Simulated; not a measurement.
**CH₅GeNSSi: molecular dynamics (part 1 of 3)**

- system: CH₅GeNSSi
- method: RKS BLYP-d4/def2-SVP

The geometry comes from this level: PBE0-D4/def2-TZVP. Figures and captions count atoms from 1; the log counts them from 0 in places.

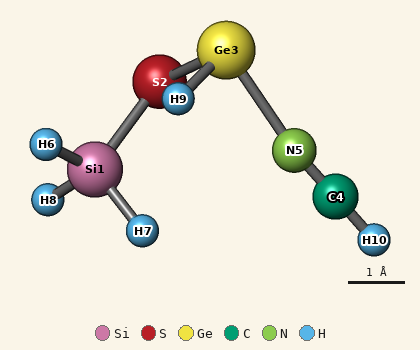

*The structure as given in the input (ball-and-stick view, seen at a tilt; atoms are numbered from 1 in the order of the input). Sticks mark near contacts.*

Bond lengths as drawn: C–H 1.07 Å, C–N 1.14 Å, Ge–H 1.60 Å, Ge–N 2.20 Å, Ge–S 2.29 Å, H–Si 1.49 Å and S–Si 2.12 Å.

## The input
```yaml
crystal:
  periodic: [false, false, false]
  atoms:
    - {symbol: Si, position_ang: [-1.715222, 0.282211, -0.443935]}
    - {symbol: S, position_ang: [-0.658341, -1.412701, -1.153385]}
    - {symbol: Ge, position_ang: [1.404866, -0.480661, -1.503001]}
    - {symbol: C, position_ang: [2.042753, -0.513271, 1.758605]}
    - {symbol: N, position_ang: [1.795253, -0.363594, 0.653984]}
    - {symbol: H, position_ang: [-1.767222, 1.368439, -1.456137]}
    - {symbol: H, position_ang: [-1.098113, 0.826239, 0.797895]}
    - {symbol: H, position_ang: [-3.109237, -0.130730, -0.116940]}
    - {symbol: H, position_ang: [0.920050, 1.028975, -1.328348]}
    - {symbol: H, position_ang: [2.268312, -0.656108, 2.794263]}
basis:
  gaussian: {orbitals: def2-SVP}
hamiltonian: {xc: {name: BLYP}, dispersion: d4}
md: {timestep: 1 fs, n_steps: 50, ensemble: nve, temperature: 1500, initial_velocities: maxwell_boltzmann, seed: 53}
```

Machine: 4 threads of Arm Neoverse V2, 23 GiB of memory available, shared host.

Command:
```bash
dft run in.yaml --threads 4 --pin off --events-out ev --progress --plain --max-ram 10444MiB
```

## The program's output
```
Functional definition: BLYP
  name "BLYP"
  cite "Becke, Phys. Rev. A 38, 3098 (1988) doi:10.1103/PhysRevA.38.3098"
  cite "Lee, Yang & Parr, Phys. Rev. B 37, 785 (1988) doi:10.1103/PhysRevB.37.785"
  parameter beta = 0.0042
  parameter a = 0.04918
  parameter b = 0.132
  parameter c = 0.2533
  parameter d = 0.349
  exchange = b88_x(beta = beta)
  correlation = lyp_c(a = a, b = b, c = c, d = d)
1372 factors; their error is unknown
mean field evaluation 1: about -77820.0223 eV, gradient 4.6e1 eV
mean field evaluation 2: about -77805.8828 eV, gradient 9.0e1 eV
mean field evaluation 4: about -77824.8265 eV, gradient 6.4e0 eV
mean field evaluation 8: about -77824.9570 eV, gradient 7.2e-2 eV
mean field evaluation 16: about -77824.8585 eV, gradient 9.3e-5 eV
mean field -77824.85845328 eV, -2860.0107965742 hartree, gradient 1.2e-5 eV, S^2 0.000000; 0 other end points of the search recorded, 0 dependent functions left out
the calculation of the forces begins
reference -77824.85883622 eV, -2860.0108106470 hartree; 40, 40 occupied and 81, 81 virtual orbitals, 1372 factors
md step     0: t =     0.00 fs  T =  1500.0 K  F+E_penalty+E_count = -77825.50928324 eV  E_kin = 1.551120 eV  conserved = -77823.95816325 eV  (30 SCF iters)
these checks for a lower state are left out or cut short: starts, cluster_reference, orbital_swaps, neighbouring_geometries, increment
1372 factors; their error is unknown
mean field -77824.77831760 eV, -2860.0078516424 hartree, gradient 2.0e-5 eV, S^2 0.000000; 0 other end points of the search recorded, 0 dependent functions left out
the calculation of the forces begins
reference -77824.77870034 eV, -2860.0078657078 hartree; 40, 40 occupied and 81, 81 virtual orbitals, 1372 factors
md step     1: t =     1.00 fs  T =  1424.6 K  F+E_penalty+E_count = -77825.42912753 eV  E_kin = 1.473108 eV  conserved = -77823.95601998 eV  (30 SCF iters, 5 dispersion substeps)
[... from here on the SCF iterations and repeated set-up lines of each step are left out, up to the last step ...]
md step     2: t =     2.00 fs  T =  1214.2 K  F+E_penalty+E_count = -77825.20223078 eV  E_kin = 1.255586 eV  conserved = -77823.94664526 eV  (30 SCF iters, 5 dispersion substeps)
md step     3: t =     3.00 fs  T =   994.7 K  F+E_penalty+E_count = -77824.96749946 eV  E_kin = 1.028640 eV  conserved = -77823.93885902 eV  (30 SCF iters, 5 dispersion substeps)
md step     4: t =     4.00 fs  T =   870.9 K  F+E_penalty+E_count = -77824.83980523 eV  E_kin = 0.900628 eV  conserved = -77823.93917771 eV  (31 SCF iters, 5 dispersion substeps)
md step     5: t =     5.00 fs  T =   843.9 K  F+E_penalty+E_count = -77824.81729795 eV  E_kin = 0.872695 eV  conserved = -77823.94460276 eV  (31 SCF iters, 5 dispersion substeps)
md step     6: t =     6.00 fs  T =   842.9 K  F+E_penalty+E_count = -77824.81991162 eV  E_kin = 0.871578 eV  conserved = -77823.94833387 eV  (32 SCF iters, 5 dispersion substeps)
md step     7: t =     7.00 fs  T =   811.0 K  F+E_penalty+E_count = -77824.78653752 eV  E_kin = 0.838690 eV  conserved = -77823.94784800 eV  (32 SCF iters, 5 dispersion substeps)
md step     8: t =     8.00 fs  T =   746.7 K  F+E_penalty+E_count = -77824.71765136 eV  E_kin = 0.772110 eV  conserved = -77823.94554100 eV  (32 SCF iters, 5 dispersion substeps)
md step     9: t =     9.00 fs  T =   674.7 K  F+E_penalty+E_count = -77824.64327291 eV  E_kin = 0.697700 eV  conserved = -77823.94557293 eV  (32 SCF iters, 5 dispersion substeps)
md step    10: t =    10.00 fs  T =   595.9 K  F+E_penalty+E_count = -77824.56334331 eV  E_kin = 0.616235 eV  conserved = -77823.94710875 eV  (33 SCF iters, 5 dispersion substeps)
md step    11: t =    11.00 fs  T =   497.0 K  F+E_penalty+E_count = -77824.45925321 eV  E_kin = 0.513952 eV  conserved = -77823.94530141 eV  (32 SCF iters, 5 dispersion substeps)
md step    12: t =    12.00 fs  T =   405.4 K  F+E_penalty+E_count = -77824.35948851 eV  E_kin = 0.419254 eV  conserved = -77823.94023439 eV  (32 SCF iters, 5 dispersion substeps)
md step    13: t =    13.00 fs  T =   385.9 K  F+E_penalty+E_count = -77824.33666305 eV  E_kin = 0.399055 eV  conserved = -77823.93760827 eV  (32 SCF iters, 5 dispersion substeps)
md step    14: t =    14.00 fs  T =   472.5 K  F+E_penalty+E_count = -77824.42977432 eV  E_kin = 0.488563 eV  conserved = -77823.94121088 eV  (32 SCF iters, 5 dispersion substeps)
md step    15: t =    15.00 fs  T =   617.9 K  F+E_penalty+E_count = -77824.58686745 eV  E_kin = 0.639003 eV  conserved = -77823.94786458 eV  (31 SCF iters, 5 dispersion substeps)
md step    16: t =    16.00 fs  T =   734.0 K  F+E_penalty+E_count = -77824.70968213 eV  E_kin = 0.758998 eV  conserved = -77823.95068383 eV  (32 SCF iters, 5 dispersion substeps)
md step    17: t =    17.00 fs  T =   781.7 K  F+E_penalty+E_count = -77824.75516613 eV  E_kin = 0.808374 eV  conserved = -77823.94679258 eV  (32 SCF iters, 5 dispersion substeps)
md step    18: t =    18.00 fs  T =   808.1 K  F+E_penalty+E_count = -77824.77802874 eV  E_kin = 0.835598 eV  conserved = -77823.94243114 eV  (33 SCF iters, 5 dispersion substeps)
md step    19: t =    19.00 fs  T =   868.3 K  F+E_penalty+E_count = -77824.84203707 eV  E_kin = 0.897882 eV  conserved = -77823.94415520 eV  (32 SCF iters, 5 dispersion substeps)
md step    20: t =    20.00 fs  T =   946.8 K  F+E_penalty+E_count = -77824.92714075 eV  E_kin = 0.979092 eV  conserved = -77823.94804831 eV  (31 SCF iters, 5 dispersion substeps)
md step    21: t =    21.00 fs  T =   995.6 K  F+E_penalty+E_count = -77824.97888806 eV  E_kin = 1.029557 eV  conserved = -77823.94933105 eV  (31 SCF iters, 5 dispersion substeps)
md step    22: t =    22.00 fs  T =   993.2 K  F+E_penalty+E_count = -77824.97537134 eV  E_kin = 1.027000 eV  conserved = -77823.94837096 eV  (31 SCF iters, 5 dispersion substeps)
md step    23: t =    23.00 fs  T =   952.7 K  F+E_penalty+E_count = -77824.93153035 eV  E_kin = 0.985139 eV  conserved = -77823.94639152 eV  (32 SCF iters, 5 dispersion substeps)
md step    24: t =    24.00 fs  T =   904.8 K  F+E_penalty+E_count = -77824.87993794 eV  E_kin = 0.935619 eV  conserved = -77823.94431935 eV  (32 SCF iters, 5 dispersion substeps)
md step    25: t =    25.00 fs  T =   876.1 K  F+E_penalty+E_count = -77824.85049331 eV  E_kin = 0.905907 eV  conserved = -77823.94458638 eV  (32 SCF iters, 5 dispersion substeps)
md step    26: t =    26.00 fs  T =   860.7 K  F+E_penalty+E_count = -77824.83758383 eV  E_kin = 0.889997 eV  conserved = -77823.94758690 eV  (31 SCF iters, 5 dispersion substeps)
md step    27: t =    27.00 fs  T =   826.7 K  F+E_penalty+E_count = -77824.80259012 eV  E_kin = 0.854843 eV  conserved = -77823.94774762 eV  (32 SCF iters, 5 dispersion substeps)
md step    28: t =    28.00 fs  T =   777.6 K  F+E_penalty+E_count = -77824.74749977 eV  E_kin = 0.804086 eV  conserved = -77823.94341389 eV  (32 SCF iters, 5 dispersion substeps)
md step    29: t =    29.00 fs  T =   760.7 K  F+E_penalty+E_count = -77824.72928833 eV  E_kin = 0.786647 eV  conserved = -77823.94264108 eV  (32 SCF iters, 5 dispersion substeps)
md step    30: t =    30.00 fs  T =   783.0 K  F+E_penalty+E_count = -77824.75666280 eV  E_kin = 0.809681 eV  conserved = -77823.94698159 eV  (32 SCF iters, 5 dispersion substeps)
md step    31: t =    31.00 fs  T =   790.6 K  F+E_penalty+E_count = -77824.76729053 eV  E_kin = 0.817554 eV  conserved = -77823.94973644 eV  (32 SCF iters, 5 dispersion substeps)
md step    32: t =    32.00 fs  T =   742.2 K  F+E_penalty+E_count = -77824.71588834 eV  E_kin = 0.767461 eV  conserved = -77823.94842733 eV  (32 SCF iters, 5 dispersion substeps)
md step    33: t =    33.00 fs  T =   652.3 K  F+E_penalty+E_count = -77824.61958943 eV  E_kin = 0.674494 eV  conserved = -77823.94509497 eV  (31 SCF iters, 5 dispersion substeps)
md step    34: t =    34.00 fs  T =   564.6 K  F+E_penalty+E_count = -77824.52648004 eV  E_kin = 0.583867 eV  conserved = -77823.94261268 eV  (33 SCF iters, 5 dispersion substeps)
md step    35: t =    35.00 fs  T =   510.8 K  F+E_penalty+E_count = -77824.47079617 eV  E_kin = 0.528185 eV  conserved = -77823.94261118 eV  (33 SCF iters, 5 dispersion substeps)
md step    36: t =    36.00 fs  T =   492.8 K  F+E_penalty+E_count = -77824.45306094 eV  E_kin = 0.509592 eV  conserved = -77823.94346885 eV  (32 SCF iters, 5 dispersion substeps)
md step    37: t =    37.00 fs  T =   502.6 K  F+E_penalty+E_count = -77824.46224899 eV  E_kin = 0.519685 eV  conserved = -77823.94256408 eV  (33 SCF iters, 5 dispersion substeps)
md step    38: t =    38.00 fs  T =   550.6 K  F+E_penalty+E_count = -77824.51053031 eV  E_kin = 0.569323 eV  conserved = -77823.94120725 eV  (33 SCF iters, 5 dispersion substeps)
md step    39: t =    39.00 fs  T =   650.2 K  F+E_penalty+E_count = -77824.61545016 eV  E_kin = 0.672337 eV  conserved = -77823.94311299 eV  (49 SCF iters, 5 dispersion substeps)
md step    40: t =    40.00 fs  T =   774.8 K  F+E_penalty+E_count = -77824.74888175 eV  E_kin = 0.801166 eV  conserved = -77823.94771570 eV  (33 SCF iters, 5 dispersion substeps)
md step    41: t =    41.00 fs  T =   861.8 K  F+E_penalty+E_count = -77824.84245339 eV  E_kin = 0.891169 eV  conserved = -77823.95128458 eV  (33 SCF iters, 5 dispersion substeps)
md step    42: t =    42.00 fs  T =   864.9 K  F+E_penalty+E_count = -77824.84601592 eV  E_kin = 0.894377 eV  conserved = -77823.95163895 eV  (32 SCF iters, 5 dispersion substeps)
md step    43: t =    43.00 fs  T =   788.0 K  F+E_penalty+E_count = -77824.76307807 eV  E_kin = 0.814818 eV  conserved = -77823.94826046 eV  (32 SCF iters, 5 dispersion substeps)
md step    44: t =    44.00 fs  T =   687.4 K  F+E_penalty+E_count = -77824.65358117 eV  E_kin = 0.710786 eV  conserved = -77823.94279468 eV  (31 SCF iters, 5 dispersion substeps)
md step    45: t =    45.00 fs  T =   641.9 K  F+E_penalty+E_count = -77824.60354976 eV  E_kin = 0.663787 eV  conserved = -77823.93976307 eV  (30 SCF iters, 5 dispersion substeps)
md step    46: t =    46.00 fs  T =   692.1 K  F+E_penalty+E_count = -77824.65794314 eV  E_kin = 0.715698 eV  conserved = -77823.94224555 eV  (31 SCF iters, 5 dispersion substeps)
md step    47: t =    47.00 fs  T =   806.2 K  F+E_penalty+E_count = -77824.78070098 eV  E_kin = 0.833634 eV  conserved = -77823.94706671 eV  (30 SCF iters, 5 dispersion substeps)
md step    48: t =    48.00 fs  T =   918.6 K  F+E_penalty+E_count = -77824.89999350 eV  E_kin = 0.949913 eV  conserved = -77823.95008011 eV  (30 SCF iters, 5 dispersion substeps)
md step    49: t =    49.00 fs  T =   981.5 K  F+E_penalty+E_count = -77824.96615740 eV  E_kin = 1.014949 eV  conserved = -77823.95120831 eV  (30 SCF iters, 5 dispersion substeps)
these checks for a lower state are left out or cut short: starts, cluster_reference, orbital_swaps, neighbouring_geometries, increment
1372 factors; their error is unknown
mean field -77824.32512032 eV, -2859.9911969495 hartree, gradient 1.8e-5 eV, S^2 0.000000; 0 other end points of the search recorded, 0 dependent functions left out
the calculation of the forces begins
reference -77824.32550839 eV, -2859.9912112108 hartree; 40, 40 occupied and 81, 81 virtual orbitals, 1372 factors
1372 factors; their error is unknown
mean field evaluation 416: about -77824.3251 eV, gradient 1.8e-5 eV
mean field -77824.32512032 eV, -2859.9911969495 hartree, gradient 1.8e-5 eV, S^2 0.000000; 1 other end points of the search recorded, 0 dependent functions left out
the calculation of the forces begins
reference -77824.32550839 eV, -2859.9912112108 hartree; 40, 40 occupied and 81, 81 virtual orbitals, 1372 factors
md step    50: t =    50.00 fs  T =   975.7 K  F+E_penalty+E_count = -77824.95911234 eV  E_kin = 1.008931 eV  conserved = -77823.95018102 eV  (30 SCF iters, 5 dispersion substeps)
```

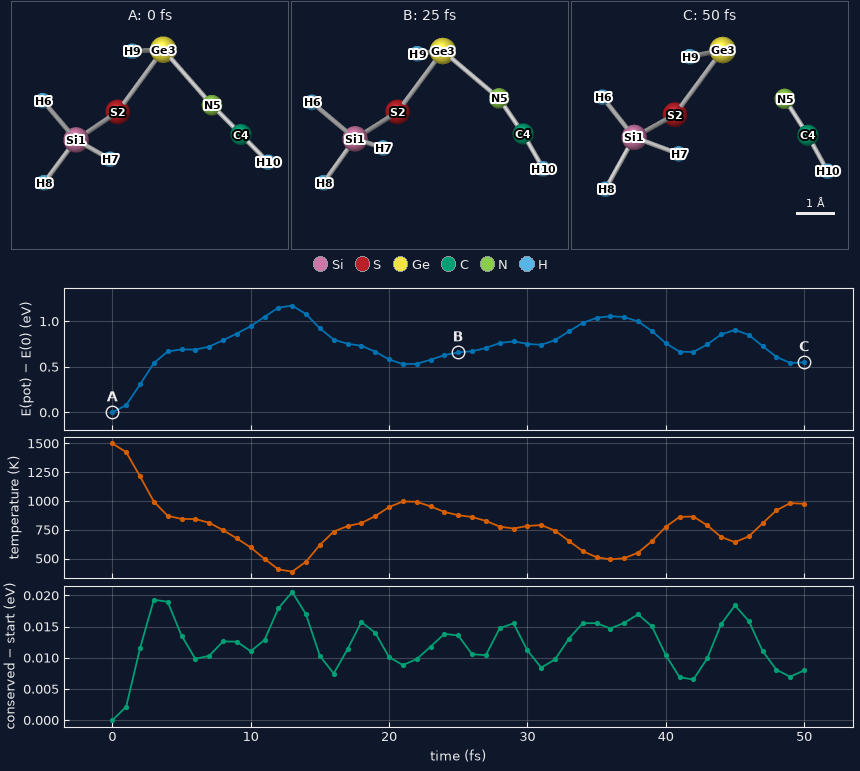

*Frames of the molecular dynamics (ball-and-stick, seen at a tilt) above the curves, on which the letters mark them.*

The trajectory kept here has 51 frames over 50 fs. The temperature starts at 1500 K, ranges from 386 to 1500 K and averages 744 K over the second half. The potential energy ends 0.550 eV above its first value. The conserved quantity stays within 0.021 eV. After an unweighted best fit of the last frame on the first, the root-mean-square displacement is 0.26 Å.

```
Total energy: -77824.95950041 eV, -2860.0145099878 hartree
Atom 0 at    -1.741061     0.275561    -0.556172 Å, force    -0.341031    -0.813525     3.645412 eV/Å
Atom 1 at    -0.780267    -1.483055    -1.175584 Å, force     0.962886    -1.027456    -0.420798 eV/Å
Atom 2 at     1.383223    -0.437787    -1.485378 Å, force    -0.388215    -0.341530    -0.469615 eV/Å
Atom 3 at     2.154783    -0.546164     1.881545 Å, force    -0.215419    -0.122925    -1.447204 eV/Å
Atom 4 at     2.154758    -0.357084     0.720109 Å, force    -0.187864     0.026559     1.538762 eV/Å
Atom 5 at    -1.780161     1.100928    -1.676304 Å, force    -0.198996     1.786978    -1.441435 eV/Å
Atom 6 at    -0.885661     0.614033     0.704433 Å, force    -0.517516     0.560485    -0.752030 eV/Å
Atom 7 at    -3.137678     0.148299     0.149411 Å, force     0.553318    -0.113073    -0.771851 eV/Å
Atom 8 at     0.783747     1.064249    -1.227088 Å, force     0.179390    -0.102296     0.042514 eV/Å
Atom 9 at     2.060298    -0.855501     2.919925 Å, force     0.153446     0.146785     0.076247 eV/Å
Dipole moment:     0.606638     0.105099     0.865701 e Å
```

## Trajectory as extended XYZ (Å, eV, eV/Å), 44 of the 51 frames kept, from step=0 to step=50
```
10
Properties=species:S:1:pos:R:3:forces:R:3 step=0 time_fs=0.0 energy=-77825.50928 temperature=1500.0
Si   -1.7152    0.2822   -0.4439   -0.2276   0.2777   0.1337
S    -0.6583   -1.4127   -1.1534   -0.1916  -0.7724  -0.1387
Ge    1.4049   -0.4807   -1.5030    0.6218  -0.0861  -0.3393
C     2.0428   -0.5133    1.7586    0.4909  -0.2870   2.2070
N     1.7953   -0.3636    0.6540   -0.5772   0.4010  -2.6079
H    -1.7672    1.3684   -1.4561   -0.0353   0.2123  -0.1590
H    -1.0981    0.8262    0.7979    0.0813   0.1102   0.2211
H    -3.1092   -0.1307   -0.1169   -0.2530  -0.0574   0.0619
H     0.9201    1.0290   -1.3283   -0.0427   0.2957   0.0137
H     2.2683   -0.6561    2.7943    0.1333  -0.0940   0.6076
10
Properties=species:S:1:pos:R:3:forces:R:3 step=1 time_fs=1.0 energy=-77825.42913 temperature=1424.6
Si   -1.7141    0.2901   -0.4477   -0.4868  -0.5626   1.2745
S    -0.6584   -1.4167   -1.1568   -0.2297  -0.7420  -0.0778
Ge    1.4034   -0.4798   -1.5010    0.8413  -0.8700  -0.4252
C     2.0518   -0.5126    1.7573    0.3879  -0.3975   2.7102
N     1.8005   -0.3608    0.6480   -0.3274   0.2524  -1.9098
H    -1.7779    1.3096   -1.4729   -0.0640   0.8081  -0.5588
H    -1.1027    0.8167    0.8494   -0.1192   0.0123  -0.3736
H    -3.1290   -0.1619   -0.0820    0.2906   0.1755  -0.1400
H     0.8978    0.9468   -1.2699   -0.2984   1.2287   0.0560
H     2.2171   -0.6729    2.8344    0.0057   0.0951  -0.5554
10
Properties=species:S:1:pos:R:3:forces:R:3 step=2 time_fs=2.0 energy=-77825.20223 temperature=1214.2
Si   -1.7131    0.2978   -0.4510   -0.6682  -1.2933   2.2270
S    -0.6584   -1.4209   -1.1603   -0.2718  -0.7230  -0.0183
Ge    1.4021   -0.4791   -1.4991    1.0907  -1.5845  -0.5850
C     2.0612   -0.5123    1.7582    0.0627  -0.4229   2.5232
N     1.8055   -0.3578    0.6407    0.0060   0.0353  -0.8027
H    -1.7892    1.2585   -1.4950   -0.1012   1.2724  -0.8976
H    -1.1085    0.8072    0.8973   -0.2548  -0.0311  -0.8591
H    -3.1460   -0.1913   -0.0484    0.6960   0.3776  -0.3229
H     0.8727    0.8764   -1.2109   -0.5848   2.1112   0.1528
H     2.1659   -0.6887    2.8693    0.0255   0.2583  -1.4174
```

Cost: the run behind this (10 atoms in its input) needed 59 s (wall time) on 4 threads of Arm Neoverse V2. The machine was shared, and the program was a development build.
